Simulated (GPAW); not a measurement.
## Core-hole calculation of the Li K edge in LiCuO2 (Pnnm)

What does one-electron theory with a core hole give for the Li K edge of LiCuO2 (Pnnm)?

Calculated with GPAW 26.7.0; X-ray absorption from dipole matrix elements to empty bands, plane-wave PAW LDA.

## (1) Starting point

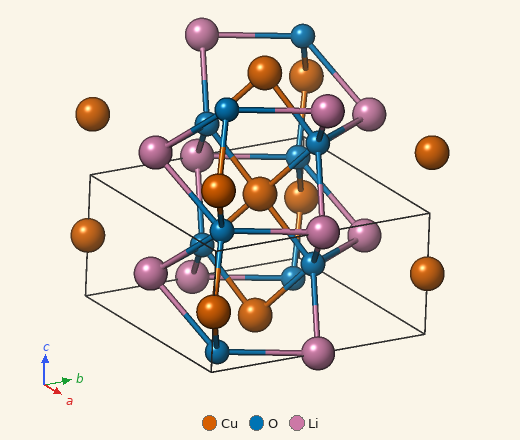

The cell as given, slightly off an axis (copper orange, oxygen blue, lithium pink). 1×1×2 cells are drawn. Bonds to atoms that aren't drawn are left out. Some periodic images of atoms are drawn too.

Structure file:

```xyz
8
Lattice="5.1494 0.0000 0.0000 0.0000 5.3381 0.0000 0.0000 0.0000 2.7562" Properties=species:S:1:pos:R:3 pbc="T T T"
Cu    2.5747    2.6690    0.0000
Cu    0.0000    0.0000    1.3781
O     1.5634    1.9026    1.3781
O     4.1381    0.7665    0.0000
O     3.5860    3.4355    1.3781
O     1.0113    4.5716    0.0000
Li    2.5747    0.0000    1.3781
Li    0.0000    2.6690    0.0000
```

## (2) The field without a hole

A plain self-consistent run shows whether there is a gap and which moments survive; both decide the set-up of the core-hole run.

Contents of scf.py:

```python
import numpy as np
from ase import Atoms
from ase.parallel import parprint, paropen
from gpaw import GPAW, PW, FermiDirac, Mixer, MixerDif, setup_paths
from gpaw.test import gen
setup_paths.insert(0, '.')
gen('Li', name='nch1s', xcname='LDA', corehole=(1, 0, 0), write_xml=True)
from gpaw.mpi import world
world.barrier()

atoms = Atoms('Cu2O4Li2',
    cell=[[5.149394, 0, 0],
     [0, 5.338078, 0],
     [0, 0, 2.756181]],
    scaled_positions=[[0.5, 0.5, 0],
     [0, 0, 0.5],
     [0.303601, 0.356415, 0.5],
     [0.803601, 0.143585, 0],
     [0.696399, 0.643585, 0.5],
     [0.196399, 0.856415, 0],
     [0.5, 0, 0.5],
     [0, 0.5, 0]],
    magmoms=[1.0, -1.0, 0.0, 0.0, 0.0, 0.0, 0.0, 0.0],
    pbc=True)
atoms.calc = calc = GPAW(legacy_gpaw=True, mode=PW(500, force_complex_dtype=True), xc='LDA', setups={6: 'nch1s'},
    kpts={'size': (4, 4, 7), 'gamma': True}, occupations=FermiDirac(0.05),
    charge=0, mixer=MixerDif(0.05, 8, 50), maxiter=150,
    convergence={'density': 0.0001, 'eigenstates': 1e-6}, txt='scf.txt')
energy = atoms.get_potential_energy() + calc.get_reference_energy()
ef = calc.get_fermi_level()
out = dict(energy=energy, fermi=ef, forces=atoms.get_forces().tolist(), magmoms=atoms.get_magnetic_moments().tolist())
parprint(f'all-electron energy {energy:.4f} eV, Fermi level {ef:.4f} eV')
ev = np.array([[calc.get_eigenvalues(k, s) for k in range(len(calc.get_ibz_k_points()))] for s in range(calc.get_number_of_spins())])
out['homo'], out['lumo'], out['counts'] = ev[ev < ef].max(), ev[ev > ef].min(), sorted(set((ev < ef).sum((0, 2)).tolist()))
out['filled'] = (ev[:, 0] < ef).sum(1).tolist()
import json
with paropen('out.json', 'w') as f:
    json.dump(out, f)
```

On the command line:

```sh
> OMP_NUM_THREADS=1 mpirun -n 4 gpaw python scf.py
```

Numbers of over 12 decimals in the logs are rounded to 6 here.

What it wrote:

```text
Input parameters:
  convergence: {density: 0.0001,
                eigenstates: 1e-06}
  kpts: {gamma: True,
         size: (4, 4, 7)}
  maxiter: 150
  mixer: {backend: pulay,
          beta: 0.05,
          method: difference,
          nmaxold: 8,
          weight: 50}
  mode: {ecut: 500.0,
         force_complex_dtype: True,
         name: pw}
  occupations: {fixmagmom: False,
                name: fermi-dirac,
                width: 0.05}
  setups: {6: nch1s}

Initialize ...

[... PAW data sets ...]

Reference energy: -98413.043969  # eV

Spin-polarized calculation.
Initial magnetic moment: 0.000000

[... convergence settings ...]
Symmetries present (total): 4
  [... symmetry matrices ...]

112 k-points: 4 x 4 x 7 Monkhorst-Pack grid + [1/8,1/8,0.000000]
40 k-points in the irreducible part of the Brillouin zone
       k-points in crystal coordinates                weights
   0:     0.00000000    0.00000000    0.00000000          1/112
   1:     0.00000000    0.00000000    0.14285714          2/112
   2:     0.00000000    0.00000000    0.28571429          2/112
   3:     0.00000000    0.00000000    0.42857143          2/112
   4:     0.00000000    0.25000000    0.00000000          2/112
   5:     0.00000000    0.25000000    0.14285714          4/112
   6:     0.00000000    0.25000000    0.28571429          4/112
   7:     0.00000000    0.25000000    0.42857143          4/112
   8:     0.00000000    0.50000000    0.00000000          1/112
   9:     0.00000000    0.50000000    0.14285714          2/112
          ...
  39:     0.50000000    0.50000000    0.42857143          2/112

Wave functions: Plane wave expansion
  Cutoff energy: 500.000 eV
  Number of coefficients (min, max): 1882, 1944
  Pulay-stress correction: 0.000000 eV/Ang^3 (de/decut=0.000000)
  Using FFTW library
  Wavefunction extrapolation:
    Improved wavefunction reuse through dual PAW basis

Occupation numbers: Fermi-Dirac:
  width: 0.0500  # eV

Eigensolver
   Davidson(niter=2)

Densities:
  Coarse grid: 27*28*15 grid
  Fine grid: 54*56*30 grid
  Total Charge: 0.000000

Density mixing:
  Method: difference
  Backend: pulay
  Linear mixing parameter: 0.05
  old densities: 8
  Width of damping distribution: 1.1
  Damping of long wavelength oscillations: 50

[... Hamiltonian set-up ...]
Number of atoms: 8
Number of atomic orbitals: 42
Number of bands in calculation: 33
Number of valence electrons: 48
Bands to converge: occupied

... initialized

Initializing position-dependent things.

Density initialized from atomic densities
Creating initial wave functions:
  33 bands from LCAO basis set

Positions:
   0 Cu     2.574697    2.669039    0.000000    ( 0.0000,  0.0000,  1.0000)
   1 Cu     0.000000    0.000000    1.378091    ( 0.0000,  0.0000, -1.0000)
   2 O      1.563361    1.902571    1.378091    ( 0.0000,  0.0000,  0.0000)
   3 O      4.138058    0.766468    0.000000    ( 0.0000,  0.0000,  0.0000)
   4 O      3.586033    3.435507    1.378091    ( 0.0000,  0.0000,  0.0000)
   5 O      1.011336    4.571610    0.000000    ( 0.0000,  0.0000,  0.0000)
   6 Li     2.574697    0.000000    1.378091    ( 0.0000,  0.0000,  0.0000)
   7 Li     0.000000    2.669039    0.000000    ( 0.0000,  0.0000,  0.0000)

Unit cell:
           periodic     x           y           z      points  spacing
  1. axis:    yes    5.149394    0.000000    0.000000    27     0.1907
  2. axis:    yes    0.000000    5.338078    0.000000    28     0.1906
  3. axis:    yes    0.000000    0.000000    2.756181    15     0.1837

  Lengths:   5.149394   5.338078   2.756181
  Angles:   90.000000  90.000000  90.000000

Effective grid spacing dv^(1/3) = 0.1883

iter:   1   -58.735212                   +0.0000
iter:   2   -52.238962   -1.12  -1.03    +0.0000
iter:   3   -45.030638   -0.08  -1.10    -0.0000
iter:   4   -44.941919   -1.50  -1.38    +0.0000
iter:   5   -46.027672   -1.09  -1.35    +0.0000
iter:   6   -44.538959   -1.47  -1.55    +0.0000
iter:   7   -44.399662   -2.26  -1.86    +0.0000
iter:   8   -44.158745   -1.80  -1.93    +0.0000
iter:   9   -44.164399   -3.72  -2.55    +0.0000
iter:  10   -44.156669c  -3.44  -2.58    +0.0000
iter:  11   -44.156694c  -4.39  -3.25    +0.0000
iter:  12   -44.156671c  -5.22  -3.32    -0.0000
iter:  13   -44.156584c  -5.00  -3.43    -0.0000
iter:  14   -44.156583c  -6.60c -4.28c   -0.0000

Converged after 14 iterations.

Dipole moment: (-0.000000, 0.000000, -0.000000) |e|*Ang

Total magnetic moment: (0.000000, 0.000000, -0.000000)
Local magnetic moments:
   0 Cu ( 0.000000,  0.000000,  0.000003)
   1 Cu ( 0.000000,  0.000000, -0.000003)
   2 O  ( 0.000000,  0.000000, -0.000001)
   3 O  ( 0.000000,  0.000000,  0.000001)
   4 O  ( 0.000000,  0.000000, -0.000001)
   5 O  ( 0.000000,  0.000000,  0.000001)
   6 Li ( 0.000000,  0.000000,  0.000000)
   7 Li ( 0.000000,  0.000000, -0.000000)

Energy contributions relative to reference atoms: (reference = -98413.043969)

Kinetic:        -13.964022
Potential:       +5.902879
External:        +0.000000
XC:             -36.428081
Entropy (-ST):   -0.000803
Local:           +0.333043
SIC:             +0.000000
--------------------------
Free energy:    -44.156984
Extrapolated:   -44.156583

Spin contamination: 0.000009 electrons
Showing only first 2 kpts
                      Up                     Down
 Kpt  Band  Eigenvalues  Occupancy  Eigenvalues  Occupancy
  0    22      3.01102    1.00000      3.01102    1.00000
  0    23      3.56978    0.96167      3.56978    0.96167
  0    24      4.88192    0.00000      4.88192    0.00000
  0    25      4.91461    0.00000      4.91461    0.00000

  1    22      2.83790    1.00000      2.83790    1.00000
  1    23      3.40575    0.99850      3.40575    0.99850
  1    24      4.29246    0.00001      4.29246    0.00001
  1    25      4.33793    0.00001      4.33793    0.00001

Fermi level: 3.73090

Gap: 0.403 eV
Transition (v -> c):
  (s=0, k=0, n=23, [0.00, 0.00, 0.00]) -> (s=1, k=2, n=24, [0.00, 0.00, 0.29])
Direct/indirect transitions are different
Direct gap: 0.887 eV
Transition at: (s=0->1, k=1, n=23, [0.00, 0.00, 0.14])

Forces in eV/Ang:
  0 Cu    0.00000    0.00000    0.00000
  1 Cu    0.00000    0.00000    0.00000
  2 O     0.38137    0.19670    0.00000
  3 O     0.35834   -0.24008    0.00000
  4 O    -0.38137   -0.19670    0.00000
  5 O    -0.35834    0.24008    0.00000
  6 Li    0.00000    0.00000    0.00000
  7 Li    0.00000    0.00000    0.00000
Scalar-relativistic atomic LDA calculation for Li (Lithium, Z=3)
Core hole in 1s state (1s occupation: 2.0)
300 radial gridpoints.
|------------------------------------------------|
|------------------------------------------------|
[... the atom generator's iteration count ...]

Energy contributions:
-------------------------
Kinetic:       +7.239206
XC:            -1.652020
Potential:    -12.922674
-------------------------
Total:         -7.335488

state      eigenvalue         ekin         rmax
-----------------------------------------------
1s^2.0 :    -1.878344     3.502985        0.365
2s^1.0 :    -0.105610     0.233235        3.124
2p^0.0 :    -0.041382     0.137004        3.898
-----------------------------------------------
(units: Bohr and Hartree)

Generating PAW setup
Kinetic energy of the core from tauc = 7.006868
Cutoffs:
rc(s)=2.000
rc(p)=2.000
rc(d)=2.000
rc(vbar)=1.800
rc(comp)=2.000
rc(nct)=2.000

Kinetic energy of the core states: 7.005971
Charge: 0.0
Core electrons: 2.0
Valence electrons: 1.0
Pseudo-core charge: 0.168869
Shape function alpha=2.500
Pseudo-electron charge 1.164086
state    eigenvalue         norm
--------------------------------
2s(1) :    -0.105610     0.995217
*s    :     0.894390
2p(0) :    -0.041382     0.995581
*p    :     0.958618
*d    :     0.000000
--------------------------------

Diagonalizing with gridspacing h=0.050

state   all-electron     PAW
-------------------------------
2s:      -0.105610    -0.105589
2p:      -0.041382    -0.041286
*d:                    0.026692
*f:                    0.061621
-------------------------------
all-electron energy -98457.2006 eV, Fermi level 3.7309 eV
```

Elapsed: 35 s, on 4 MPI ranks of Intel Xeon Platinum 8488C (Sapphire Rapids), shared host; peak memory 0.26 GiB; 2.3 min of CPU time.

The mesh shows a gap of 0.40 eV, so the hole is first treated in a charged cell, without the excited electron.

## (3) Spectrum without a core hole, Li atom 7

This cheap baseline ignores the attraction of the hole: it shows the absorber's empty states as they are in the ground state. The data set with a hole of occupation 0 only carries the core orbital.

The absorber has 2 O at 2.15 Å and 4 O at 2.22 Å (distorted octahedral, site symmetry 2/m).

Contents of xas.py:

```python
import numpy as np
from ase import Atoms
from ase.parallel import parprint, paropen
from gpaw import GPAW, PW, FermiDirac, Mixer, MixerDif, setup_paths
from gpaw.test import gen
setup_paths.insert(0, '.')
gen('Li', name='nch1s', xcname='LDA', corehole=(1, 0, 0), write_xml=True)
from gpaw.mpi import world
world.barrier()

atoms = Atoms('Cu2O4Li2',
    cell=[[5.149394, 0, 0],
     [0, 5.338078, 0],
     [0, 0, 2.756181]],
    scaled_positions=[[0.5, 0.5, 0],
     [0, 0, 0.5],
     [0.303601, 0.356415, 0.5],
     [0.803601, 0.143585, 0],
     [0.696399, 0.643585, 0.5],
     [0.196399, 0.856415, 0],
     [0.5, 0, 0.5],
     [0, 0.5, 0]],
    magmoms=[1.0, -1.0, 0.0, 0.0, 0.0, 0.0, 0.0, 0.0],
    pbc=True)
atoms.calc = calc = GPAW(legacy_gpaw=True, mode=PW(500, force_complex_dtype=True), xc='LDA', setups={6: 'nch1s'},
    kpts={'size': (4, 4, 7), 'gamma': True}, occupations=FermiDirac(0.02),
    charge=0, mixer=MixerDif(0.05, 8, 50), maxiter=150,
    convergence={'density': 0.0001, 'eigenstates': 1e-6}, txt='scf.txt')
energy = atoms.get_potential_energy() + calc.get_reference_energy()
ef = calc.get_fermi_level()
out = dict(energy=energy, fermi=ef, forces=atoms.get_forces().tolist(), magmoms=atoms.get_magnetic_moments().tolist())
parprint(f'all-electron energy {energy:.4f} eV, Fermi level {ef:.4f} eV')
ev = np.array([[calc.get_eigenvalues(k, s) for k in range(len(calc.get_ibz_k_points()))] for s in range(calc.get_number_of_spins())])
out['homo'], out['lumo'], out['counts'] = ev[ev < ef].max(), ev[ev > ef].min(), sorted(set((ev < ef).sum((0, 2)).tolist()))
out['filled'] = (ev[:, 0] < ef).sum(1).tolist()

from ase.units import Ha
from gpaw.xas import dipole_matrix_elements
nb = int(calc.get_number_of_electrons() / 2) + 48
top, nb = nb, nb + 8 + nb // 12
nscf = calc.fixed_density(kpts={'size': (3, 3, 5), 'gamma': True}, nbands=nb,
    convergence={'bands': top, 'eigenstates': 5e-3}, maxiter=60, txt='nscf.txt')
cell = atoms.cell.array
ops = [cell.T @ U.T @ np.linalg.inv(cell.T) for U in nscf.wfs.kd.symmetry.op_scc]
filled = [24, 24]  # bands filled in the ground state, by spin
E = np.arange(-25, 34, 0.1)
fwhm = np.interp(E, [4, 25], [0.9, 3.5])
Y, X, zero, highest = 0, 0, 1e9, 1e9
for spin in range(nscf.get_number_of_spins()):
    wfs = nscf.wfs
    mine = wfs.bd.get_slice()  # this rank's bands
    A = dipole_matrix_elements(wfs.setups[6])
    eps = np.zeros((wfs.kd.nibzkpts, nb))
    d = np.zeros((3, A.shape[1], wfs.kd.nibzkpts, nb), complex)
    for kpt in wfs.kpt_u:
        if kpt.s == spin and 6 in kpt.P_ani:
            eps[kpt.k, mine] = kpt.eps_n * Ha
            d[:, :, kpt.k, mine] = (kpt.weight * wfs.nspins / 2) ** 0.5 * np.inner(A, kpt.P_ani[6])
    world.sum(eps)
    world.sum(d)
    T = np.einsum('amkn,bmkn->abkn', d, d.conj()).real
    T = sum(np.einsum('ai,ijkn,bj->abkn', R, T, R) for R in ops) / len(ops)
    empty = np.ones_like(eps, bool) & (np.arange(nb) >= filled[spin])
    zero, highest = min(zero, eps[empty].min()), min(highest, eps[:, top - 1].min())
    lines = [(eps, T, empty)] if spin == 0 else lines + [(eps, T, empty)]
for eps, T, empty in lines:
    f = np.einsum('aakn->akn', T).reshape(3, -1)
    x = eps.ravel() - zero
    w = np.interp(x, E, fwhm) / 2.35482
    g = np.exp(-0.5 * ((E[:, None] - x) / w) ** 2) / (w * (2 * np.pi) ** 0.5)
    Y = Y + (f * empty.ravel()) @ g.T
    X = X + (f * ~empty.ravel()) @ g.T
out.update(E=E.round(2).tolist(), xas=Y.tolist(), xes=X.tolist(), zero=zero, valid=highest - zero, nk=len(eps), nb=nb)
for i in range(0, len(E), 10):
    parprint(f'{E[i]:7.2f}', *(f'{v:10.3e}' for v in Y[:, i]))
import json
with paropen('out.json', 'w') as f:
    json.dump(out, f)
```

On the command line:

```sh
> OMP_NUM_THREADS=1 mpirun -n 4 gpaw python xas.py
```

What it wrote:

```text
Input parameters:
  convergence: {density: 0.0001,
                eigenstates: 1e-06}
  kpts: {gamma: True,
         size: (4, 4, 7)}
  maxiter: 150
  mixer: {backend: pulay,
          beta: 0.05,
          method: difference,
          nmaxold: 8,
          weight: 50}
  mode: {ecut: 500.0,
         force_complex_dtype: True,
         name: pw}
  occupations: {fixmagmom: False,
                name: fermi-dirac,
[...]
2s:      -0.105610    -0.105589
2p:      -0.041382    -0.041286
*d:                    0.026692
*f:                    0.061621
-------------------------------
all-electron energy -98457.2008 eV, Fermi level 3.7595 eV
 -25.00 1.140e-250 8.013e-251 6.374e-251
 -24.00 6.558e-241 4.736e-241 3.523e-241
 -23.00 2.402e-231 1.778e-231 1.238e-231
 -22.00 5.603e-222 4.242e-222 2.770e-222
[...]
32.00  3.422e-03  4.350e-03  4.545e-03
  33.00  3.484e-03  4.088e-03  4.925e-03
[key lines of the parts left out:]
Converged after 14 iterations.
Dipole moment: (-0.000000, 0.000000, -0.000000) |e|*Ang
Free energy:    -44.156850
Fermi level: 3.75947
```

It took 46 s on 4 MPI ranks; peak memory 0.32 GiB; 3.1 min of CPU time.

The Li K spectrum, Li atom 7, no core hole (energy from the lowest empty level; intensity scaled to a mean of 1 over the first 20 eV; polarised curves are means over the symmetry-equivalent atoms):

| E (eV) | isotropic | ε ∥ x | ε ∥ y | ε ∥ z |
| --- | --- | --- | --- | --- |
| -2.0 | 0.00 | 0.00 | 0.00 | 0.00 |
| -0.5 | 0.02 | 0.03 | 0.01 | 0.01 |
| 1.0 | 0.02 | 0.01 | 0.01 | 0.04 |
| 2.5 | 0.00 | 0.00 | 0.00 | 0.00 |
| 4.0 | 0.00 | 0.00 | 0.00 | 0.00 |
| 5.5 | 0.10 | 0.10 | 0.08 | 0.12 |
| 7.0 | 0.92 | 0.54 | 0.55 | 1.68 |
| 8.5 | 1.00 | 0.85 | 0.91 | 1.25 |
| 10.0 | 1.17 | 1.47 | 0.79 | 1.24 |
| 11.5 | 2.04 | 2.41 | 2.56 | 1.14 |
| 13.0 | 1.75 | 2.21 | 1.99 | 1.05 |
| 14.5 | 1.51 | 1.57 | 1.79 | 1.17 |
| 16.0 | 2.16 | 1.43 | 2.32 | 2.74 |
| 17.5 | 1.65 | 1.22 | 1.63 | 2.11 |
| 19.0 | 0.89 | 0.91 | 0.69 | 1.06 |
| 20.5 | 0.63 | 0.81 | 0.47 | 0.61 |
| 22.0 | 0.48 | 0.68 | 0.43 | 0.33 |
| 23.5 | 0.45 | 0.62 | 0.44 | 0.31 |
| 25.0 | 0.45 | 0.57 | 0.40 | 0.38 |
| 26.5 | 0.44 | 0.47 | 0.40 | 0.44 |
| 28.0 | 0.43 | 0.36 | 0.47 | 0.47 |
| 29.5 | 0.46 | 0.34 | 0.55 | 0.47 |
| 31.0 | 0.50 | 0.41 | 0.58 | 0.52 |

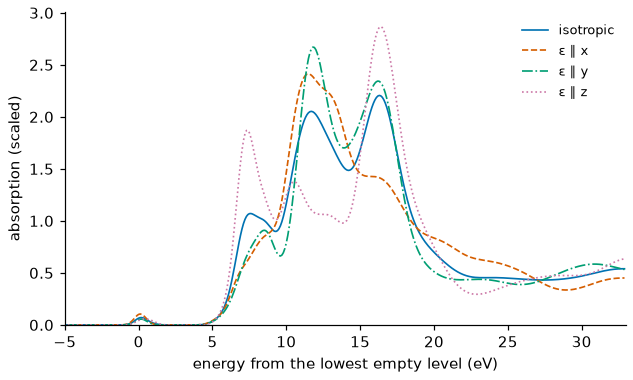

The Li K edge, Li atom 7, no core hole: main maxima at 7.6, 11.7 and 16.3 eV.

Main maxima below 24 eV (height): 7.6 eV (1.07), 11.7 eV (2.05) and 16.3 eV (2.21). A K edge sees empty p states on the absorber.

The same matrix elements for filled bands give the Li K emission of Li atom 7 (ground-state approximation; energy from the lowest empty level, largest value 1):

```
E (eV)  emission
 -24.0      0.00
 -22.5      0.00
 -21.0      0.00
 -19.5      0.00
 -18.0      0.15
 -16.5      0.02
 -15.0      0.00
 -13.5      0.00
 -12.0      0.00
 -10.5      0.00
  -9.0      0.00
  -7.5      0.01
  -6.0      0.45
  -4.5      0.98
  -3.0      0.27
  -1.5      0.81
   0.0      0.01
   1.5      0.00
   3.0      0.00
```

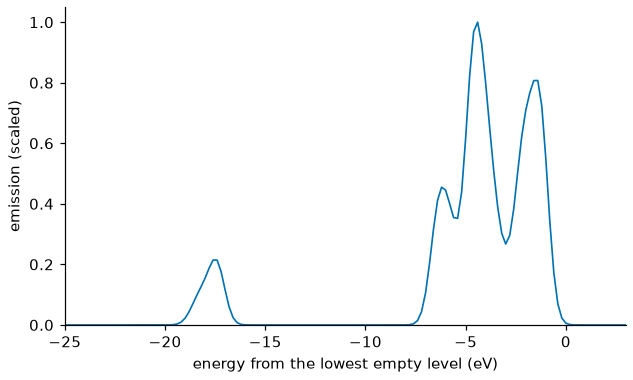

X-ray emission from the filled bands.

Emission maxima: -17.6 eV (0.21), -6.2 eV (0.45), -4.4 eV (1.00) and -1.4 eV (0.81).

## (4) Supercell without a hole, the energy reference

The photon energy needs a difference of total energies, so the cell and mesh of the coming hole run are first run without a hole.

scf.py, as its differences from that of step 2:

```diff
@@ -10,18 +10,26 @@
 
-atoms = Atoms('Cu2O4Li2',
-    cell=[[5.149394, 0, 0],
-     [0, 5.338078, 0],
-     [0, 0, 2.756181]],
-    scaled_positions=[[0.5, 0.5, 0],
-     [0, 0, 0.5],
-     [0.303601, 0.356415, 0.5],
-     [0.803601, 0.143585, 0],
-     [0.696399, 0.643585, 0.5],
-     [0.196399, 0.856415, 0],
-     [0.5, 0, 0.5],
-     [0, 0.5, 0]],
-    magmoms=[1.0, -1.0, 0.0, 0.0, 0.0, 0.0, 0.0, 0.0],
+atoms = Atoms('Cu4O8Li4',
+    cell=[[0, 0, 5.512362],
+     [5.149394, 0, 2.756181],
+     [0, 5.338078, 2.756181]],
+    scaled_positions=[[0.5, 0.5, 0.5],
+     [0, 0.5, 0.5],
+     [0.25, 0, 0],
+     [0.75, 0, 0],
+     [0.919992, 0.303601, 0.356415],
+     [0.419992, 0.303601, 0.356415],
+     [0.526407, 0.803601, 0.143585],
+     [0.026407, 0.803601, 0.143585],
+     [0.580008, 0.696399, 0.643585],
+     [0.080008, 0.696399, 0.643585],
+     [0.473593, 0.196399, 0.856415],
+     [0.973593, 0.196399, 0.856415],
+     [0, 0.5, 0],
+     [0.5, 0.5, 0],
+     [0.75, 0, 0.5],
+     [0.25, 0, 0.5]],
+    magmoms=[1.0, 1.0, -1.0, -1.0, 0.0, 0.0, 0.0, 0.0, 0.0, 0.0, 0.0, 0.0, 0.0, 0.0, 0.0, 0.0],
     pbc=True)
-atoms.calc = calc = GPAW(legacy_gpaw=True, mode=PW(500, force_complex_dtype=True), xc='LDA', setups={6: 'nch1s'},
-    kpts={'size': (4, 4, 7), 'gamma': True}, occupations=FermiDirac(0.05),
+atoms.calc = calc = GPAW(legacy_gpaw=True, mode=PW(500, force_complex_dtype=True), xc='LDA', setups={12: 'nch1s'},
+    kpts={'size': (3, 3, 3), 'gamma': True}, occupations=FermiDirac(0.02),
     charge=0, mixer=MixerDif(0.05, 8, 50), maxiter=150,
```

On the command line:

```sh
> OMP_NUM_THREADS=1 mpirun -n 4 gpaw python scf.py
```

What it wrote:

```text
Input parameters:
  convergence: {density: 0.0001,
                eigenstates: 1e-06}
  kpts: {gamma: True,
         size: (3, 3, 3)}
  maxiter: 150
  mixer: {backend: pulay,
          beta: 0.05,
          method: difference,
          nmaxold: 8,
          weight: 50}
  mode: {ecut: 500.0,
         force_complex_dtype: True,
         name: pw}
  occupations: {fixmagmom: False,
                name: fermi-dirac,
[...]
2s(1) :    -0.105610     0.995217
*s    :     0.894390
2p(0) :    -0.041382     0.995581
*p    :     0.958618
*d    :     0.000000
--------------------------------

Diagonalizing with gridspacing h=0.050

state   all-electron     PAW
-------------------------------
2s:      -0.105610    -0.105589
2p:      -0.041382    -0.041286
*d:                    0.026692
*f:                    0.061621
-------------------------------
all-electron energy -196914.3317 eV, Fermi level 3.7805 eV
[key lines of the parts left out:]
Converged after 24 iterations.
Dipole moment: (-0.000000, 0.000000, 0.000000) |e|*Ang
Free energy:    -88.243742
Fermi level: 3.78045
```

Wall time 76 s (4 MPI ranks); peak memory 0.43 GiB.

Reference energy: -196914.332 eV with the cores included.

(Part 1 of 2 ends here.)

[Banner, clock and machine lines of the logs are left out without a mark of their own.]

[Logs are printed without paths, hosts, clocks, repeated set-up lines and the standing remarks that a program may print on its own settings, such as how far it seeks lower states.]

[Hosts, paths, dates, database ids (printed as entryN), source tags and the programs' standing remarks are cut or masked in the printed files.]

[Lists of maxima count a maximum above −3 eV only where it reaches 4 % of the highest in the window and stands out from its surroundings by 2 % of it (1.5 % where it reaches 55 %); shoulders and weaker maxima are passed over, and of the rest the first, up to two pre-edge ones and the few strongest are named.]
